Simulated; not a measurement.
# SiPH5 (singlet): correlated methods under varied settings at a displaced geometry (v2)

What do other methods and options give for SiPH5 (singlet) at this geometry, and how long do they take?

Method: the settings change from run to run; program: unnamed code, Gaussian basis.

11 further runs of the same task are left out: 5 that didn't finish, 6 set aside as unsound or not needed. Runs told in other sessions of the task aren't counted.

### Step 1. What is computed

The geometry is a PBE0/def2-TZVP stationary point (not a proven minimum) with its atoms shifted at random (size 0.100 Å).

7 atoms, charge 0, spin multiplicity 1.

Atoms are counted from 1 here; the program's logs count them from 0.

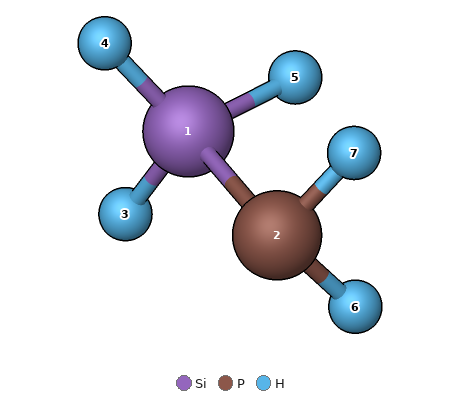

The structure; silicon purple, phosphorus brown, hydrogen blue; atoms are numbered from 1 in the order of the file.

As a file:

```xyz
7
H5PSi
Si    0.0497    0.0021    1.1366
P     0.0102    0.0104   -1.1041
H     0.6658   -1.2311    1.6405
H     0.7489    1.1318    1.6587
H    -1.4490   -0.0964    1.5815
H    -0.7624   -1.1107   -1.3254
H    -0.9005    0.9287   -1.2953
```

### Step 2. BCCD(T) on RHF/STO-3G

The input, in.yaml:

```yaml
crystal:
  periodic: [false, false, false]
  atoms:
    - {symbol: Si, position_ang: [0.049652, 0.002053, 1.136574]}
    - {symbol: P, position_ang: [0.010207, 0.010427, -1.104132]}
    - {symbol: H, position_ang: [0.665812, -1.231112, 1.640470]}
    - {symbol: H, position_ang: [0.748921, 1.131849, 1.658685]}
    - {symbol: H, position_ang: [-1.449033, -0.096400, 1.581501]}
    - {symbol: H, position_ang: [-0.762391, -1.110692, -1.325388]}
    - {symbol: H, position_ang: [-0.900466, 0.928728, -1.295330]}
basis:
  gaussian: {orbitals: STO-3G}
magnetization: {spin_polarized: false}
correlation: {method: bccd_t, electrons: outside_noble_gas, diis_vectors: 2}
```

Run with:

```
$ dft run in.yaml --threads 1 --pin off --events-out ev --progress --plain --max-ram 2393MiB
```

The program printed:

```text
Functional definition: HF
  name "HF"
  cite "Fock, Z. Phys. 61, 126 (1930) doi:10.1007/BF01340294"
  parent pbe
  exchange = exact_x
  correlation = 0
256 factors; integrals over basis functions are off by at most 3.1e-5 eV
mean field evaluation 1: about -17017.8430 eV, gradient 8.7e0 eV
mean field evaluation 2: about -17017.8696 eV, gradient 8.7e0 eV
mean field evaluation 4: about -17018.2352 eV, gradient 4.2e-1 eV
mean field evaluation 8: about -17018.2363 eV, gradient 6.7e-7 eV
mean field -17018.23631514 eV, -625.4086492064 hartree, gradient 6.9e-6 eV, S^2 0.000000; 0 other end points of the search recorded, 0 dependent functions left out
10 core orbitals not correlated: weight in the atoms' cores, before any rotation towards them, 1.000 or more for the frozen orbitals, at most 0.000 for the correlated occupied ones
reference -17018.23631514 eV, -625.4086492064 hartree; 7, 7 occupied and 6, 6 virtual orbitals, 256 factors
second order -2.03683955 eV of doubles, -0.00000000 eV of singles
cycle   1  -2.65097706 eV  change   -6.1e-1 eV  update   6.5e-2
cycle   2  -2.97186083 eV  change   -3.2e-1 eV  update   2.4e-2
cycle   3  -2.97828487 eV  change   -6.4e-3 eV  update   3.6e-3
cycle   4  -2.97967174 eV  change   -1.4e-3 eV  update   1.2e-3
cycle   5  -2.97992944 eV  change   -2.6e-4 eV  update   3.3e-4
cycle   6  -2.97973211 eV  change    2.0e-4 eV  update   1.1e-4
cycle   7  -2.97956704 eV  change    1.7e-4 eV  update   4.2e-5
cycle   8  -2.97949819 eV  change    6.9e-5 eV  update   1.6e-5
cycle   9  -2.97948093 eV  change    1.7e-5 eV  update   6.0e-6
cycle  10  -2.97947574 eV  change    5.2e-6 eV  update   2.5e-6
perturbative correction -0.01900102 eV, -0.0006982744 hartree
Total energy: -17021.23479189 eV, -625.5188411948 hartree
```

It took 0.18 s on 1 thread of Intel Xeon 6975P-C, shared host.

From the report: correlation -2.9985 eV; largest double amplitude 0.06.

### Step 3. HF/STO-3G

in.yaml, as its differences from that of step 2:

```diff
@@ -11,4 +11,7 @@
 basis:
-  gaussian: {orbitals: STO-3G}
-magnetization: {spin_polarized: false}
-correlation: {method: bccd_t, electrons: outside_noble_gas, diis_vectors: 2}
+  gaussian: {orbitals: STO-3G, fitting: {mean_field: def2-universal-jkfit}}
+magnetization: {spin_polarized: true, initial_magnetization: 0}
+hamiltonian: {xc: hf}
+accuracy: high
+scf: {lower_state_search: full}
+output: {orbitals: {seedname: orbitals}}
```

Launched as before.

The program printed:

```text
Functional definition: HF
  name "HF"
  cite "Fock, Z. Phys. 61, 126 (1930) doi:10.1007/BF01340294"
  parent pbe
  exchange = exact_x
  correlation = 0
346 factors; integrals over basis functions are off by at most 8.1e-3 eV
mean field evaluation 1: about -17017.8826 eV, gradient 6.1e0 eV
mean field evaluation 2: about -17018.2337 eV, gradient 1.3e0 eV
mean field evaluation 4: about -17018.2495 eV, gradient 3.5e-2 eV
mean field -17018.24948127 eV, -625.4091330528 hartree, gradient 1.8e-8 eV, S^2 0.000000; 0 other end points of the search recorded, 0 dependent functions left out
reference -17018.24948127 eV, -625.4091330528 hartree; 17, 17 occupied and 6, 6 virtual orbitals, 346 factors
Total energy: -17018.24948127 eV, -625.4091330528 hartree
```

It took 0.1 s on 1 thread of Intel Xeon 6975P-C, shared host.

From the report: ⟨S²⟩ of the determinant 0.000 (pure singlet: 0.00).

### Step 4. CCSD on RHF/def2-SVP

in.yaml, as its differences from that of step 3:

```diff
@@ -11,7 +11,5 @@
 basis:
-  gaussian: {orbitals: STO-3G, fitting: {mean_field: def2-universal-jkfit}}
-magnetization: {spin_polarized: true, initial_magnetization: 0}
-hamiltonian: {xc: hf}
-accuracy: high
-scf: {lower_state_search: full}
-output: {orbitals: {seedname: orbitals}}
+  gaussian: {orbitals: def2-SVP, point_charges: [{charge: -1.00, position_ang: [4.380, 0.849, 0.625]}]}
+magnetization: {spin_polarized: false}
+correlation: {method: ccsd, electrons: valence}
+scf: {lower_state_search: light}
```

Same command.

The program printed:

```text
Functional definition: HF
  name "HF"
  cite "Fock, Z. Phys. 61, 126 (1930) doi:10.1007/BF01340294"
  parent pbe
  exchange = exact_x
  correlation = 0
585 factors; integrals over basis functions are off by at most 1.2e-3 eV
mean field evaluation 1: about -17206.5951 eV, gradient 1.3e1 eV
mean field evaluation 2: about -17206.5962 eV, gradient 1.3e1 eV
mean field evaluation 4: about -17207.5377 eV, gradient 9.5e-1 eV
mean field evaluation 8: about -17207.5435 eV, gradient 1.0e-5 eV
mean field evaluation 16: about -17207.5431 eV, gradient 2.0e-1 eV
mean field -17207.54348576 eV, -632.3655594098 hartree, gradient 1.7e-6 eV, S^2 0.000000; 0 other end points of the search recorded, 0 dependent functions left out
10 core orbitals not correlated: weight in the atoms' cores, before any rotation towards them, 1.000 or more for the frozen orbitals, at most 0.000 for the correlated occupied ones
reference -17207.54348576 eV, -632.3655594098 hartree; 7, 7 occupied and 44, 44 virtual orbitals, 585 factors
second order -6.22157365 eV of doubles, -0.00000000 eV of singles
cycle   1  -7.15763314 eV  change   -9.4e-1 eV  update   6.9e-2
cycle   2  -7.47515786 eV  change   -3.2e-1 eV  update   2.3e-2
cycle   3  -7.48813798 eV  change   -1.3e-2 eV  update   5.3e-3
cycle   4  -7.48636156 eV  change    1.8e-3 eV  update   1.7e-3
cycle   5  -7.48584420 eV  change    5.2e-4 eV  update   5.6e-4
cycle   6  -7.48579615 eV  change    4.8e-5 eV  update   1.9e-4
cycle   7  -7.48582227 eV  change   -2.6e-5 eV  update   6.3e-5
cycle   8  -7.48583402 eV  change   -1.2e-5 eV  update   1.9e-5
cycle   9  -7.48583125 eV  change    2.8e-6 eV  update   5.2e-6
Total energy: -17215.02931701 eV, -632.6406586341 hartree
```

Wall time 0.48 s (1 thread of Intel Xeon 6975P-C, shared host).

From the report: correlation -7.4858 eV; T1 0.011; largest double amplitude 0.04.

### Step 5. CCSDT(Q)/6-31G

in.yaml, as its differences from that of step 4:

```diff
@@ -11,5 +11,5 @@
 basis:
-  gaussian: {orbitals: def2-SVP, point_charges: [{charge: -1.00, position_ang: [4.380, 0.849, 0.625]}]}
+  gaussian: {orbitals: 6-31G}
 magnetization: {spin_polarized: false}
-correlation: {method: ccsd, electrons: valence}
-scf: {lower_state_search: light}
+hamiltonian: {xc: {name: PBE}}
+correlation: {method: ccsdt_q, electrons: valence}
```

The command is unchanged.

The program printed:

```text
Functional definition: PBE
  name "PBE"
  cite "Perdew, Burke & Ernzerhof, Phys. Rev. Lett. 77, 3865 (1996) doi:10.1103/PhysRevLett.77.3865"
  parent pbe
  parameter kappa = 0.804
  parameter beta = 0.06672455060314922
  exchange = pbe_x(kappa = kappa, mu = beta*pi^2/3)
  correlation = pbe_c(beta = beta)
801 factors; integrals over basis functions are off by at most 1.1e-7 eV
mean field evaluation 1: about -17234.9595 eV, gradient 1.3e1 eV
mean field evaluation 2: about -17234.9503 eV, gradient 1.3e1 eV
mean field evaluation 4: about -17235.6563 eV, gradient 2.4e0 eV
mean field evaluation 8: about -17235.6815 eV, gradient 2.1e-2 eV
mean field evaluation 16: about -17235.6815 eV, gradient 9.8e-7 eV
mean field -17235.68147463 eV, -633.3996114282 hartree, gradient 9.8e-7 eV, S^2 0.000000; 0 other end points of the search recorded, 0 dependent functions left out
10 core orbitals not correlated: weight in the atoms' cores, before any rotation towards them, 1.000 or more for the frozen orbitals, at most 0.000 for the correlated occupied ones
reference -17208.83166247 eV, -632.4128990307 hartree; 7, 7 occupied and 19, 19 virtual orbitals, 801 factors
second order -3.17408918 eV of doubles, -0.21948958 eV of singles
cycle   1  -3.99358288 eV  change   -6.1e-1 eV  update   6.5e-2
cycle   2  -4.29635718 eV  change   -3.0e-1 eV  update   2.6e-2
cycle   3  -4.32762080 eV  change   -3.1e-2 eV  update   7.5e-3
cycle   4  -4.33043604 eV  change   -2.8e-3 eV  update   2.5e-3
cycle   5  -4.33095460 eV  change   -5.2e-4 eV  update   7.0e-4
cycle   6  -4.33080692 eV  change    1.5e-4 eV  update   2.5e-4
cycle   7  -4.33077537 eV  change    3.2e-5 eV  update   8.4e-5
cycle   8  -4.33081049 eV  change   -3.5e-5 eV  update   3.4e-5
cycle   9  -4.33081458 eV  change   -4.1e-6 eV  update   9.7e-6
cycle  10  -4.33080921 eV  change    5.4e-6 eV  update   3.3e-6
cycle  11  -4.33080946 eV  change   -2.5e-7 eV  update   1.1e-6
perturbative correction -0.00287263 eV, -0.0001055673 hartree
Total energy: -17213.16534456 eV, -632.5721589102 hartree
```

It took 2.3 s on 1 thread of Intel Xeon 6975P-C, shared host.

From the report: correlation -4.3337 eV; T1 0.017; largest double amplitude 0.03. The orbitals are Kohn-Sham ones, so correlation energy and T1 don't compare with those on Hartree-Fock orbitals.

### Step 6. The runs in one table

```csv
level,correlated,functions,energy (eV),time
BCCD(T) on RHF/STO-3G,outside noble gas,23,-17021.2348,0.18 s
HF/STO-3G,,23,-17018.2495,0.1 s
CCSD on RHF/def2-SVP (beside a point charge),valence,61,-17215.0293,0.48 s
CCSDT(Q)/6-31G (on PBE orbitals),valence,36,-17213.1653,2.3 s
```

### Step 7. Results

| quantity | value |
| --- | --- |
| runs | 4 |
| quickest | HF/STO-3G, 0.1 s |
| slowest | CCSDT(Q)/6-31G (on PBE orbitals), 2.3 s |

In words: Total energies in different bases, with other cores or another treatment of relativity can't be set against each other. CCSDT(Q)/6-31G (on PBE orbitals) took 23 times as long as HF/STO-3G; the jobs differ in more than the method.
